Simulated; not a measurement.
# Magnetic orders of GdRh₃B₂

GdRh₃B₂ in the hexagonal space group P6/mmm, a = 5.403 Å and c = 3.112 Å. Several collinear patterns were run to self-consistency, and a Heisenberg model was made from the exchange couplings of one of them. Level: PBEsol+U, with U = 6 eV on Gd f.

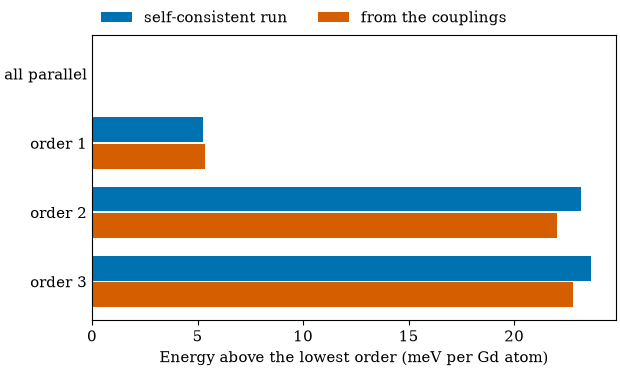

The table tells how many Gd neighbours at a given distance are antiparallel, for the strongest couplings that tell these orders apart (J in meV). Turning one neighbour from parallel to antiparallel adds 2J to the energy per atom. Other couplings, not listed, change the energies by up to 1.23 meV.

```
       order  of 2 at 3.11 Å (J = 4.28)  of 6 at 5.40 Å (J = 0.27)  of 12 at 6.24 Å (J = 0.19)  self-consistent (meV)  from couplings (meV)
all parallel                          0                          0                           0                   0.00                  0.00
     order 1                          0                          4                           8                   5.28                  5.35
     order 2                          2                          4                           4                   23.2                  22.0
     order 3                          2                          0                          12                   23.6                  22.8
```

Of the four collinear orders, the one with all moments parallel is lowest. Order 3 costs the most, 23.6 meV. Other patterns weren't tried. The couplings were taken from small rotations of the moments in the lowest state alone, yet they place the other orders to within 1.14 meV. Whether the real crystal orders in this way isn't compared here.

Values given without a source come from calculations.

Run times and hardware (PBEsol+U, spin-polarised, GdB2Rh3, cutoff 420 eV), all on 8 threads of Intel Xeon at 2.70GHz, shared host:

| run | atoms | k-mesh | wall time |
| --- | --- | --- | --- |
| SCF | 6 | 10×10×14 | 21 s |
| SCF | 12 | 9×9×18 | 3.7 min |
| SCF | 12 | 10×5×14 | 1.7 min |
| SCF | 12 | 10×10×7 | 45 s |
| SCF, exchange couplings and bands, from a saved state | 6 | 10×10×14 | 13 min |

Each time is that of one step. Some steps read the files of earlier runs, which need not all be listed here.
